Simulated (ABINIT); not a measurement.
# Electron bands of Be₃N₂

Be₃N₂ in the trigonal space group R3m; a = 2.840 Å and c = 14.599 Å. The bands below were computed with PBEsol in ABINIT (a plane-wave cutoff of 1034 eV). Dots are the computed points. Zero is the top of the valence band.

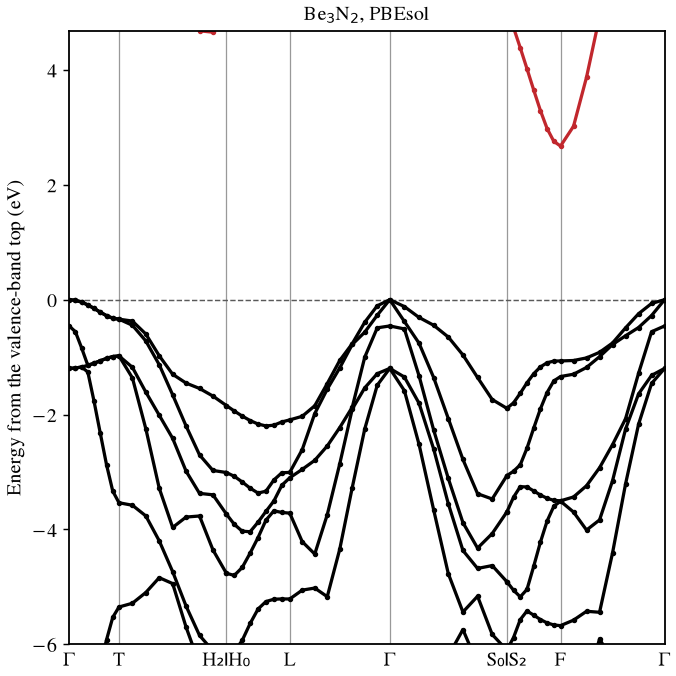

## Read from the plot

1. Where on the path does the valence band peak?
2. Where is the bottom of the conduction band?
3. Is the gap on this path direct, and how large is it?

## Answers

1. At Γ.
2. At F.
3. Indirect, 2.67 eV; the smallest vertical gap is 3.74 eV.

PBEsol as a rule gives too small a gap, so the measured one is probably larger. The structure is taken as given: this run doesn't tell whether it is the form that the compound takes at room conditions.

Wall times in the study that this comes from, which may hold more runs than are used here (ABINIT, PBEsol, Be3N2, 5 atoms, cutoff 38 Ha), all on 4 MPI ranks of Arm Neoverse V2, shared host:

| run | k-mesh | wall time |
| --- | --- | --- |
| SCF | 8×8×8 | 47 s |
| bands | – | 18 s |

Each time is that of one step. Some steps read the files of earlier runs, which need not all be listed here.
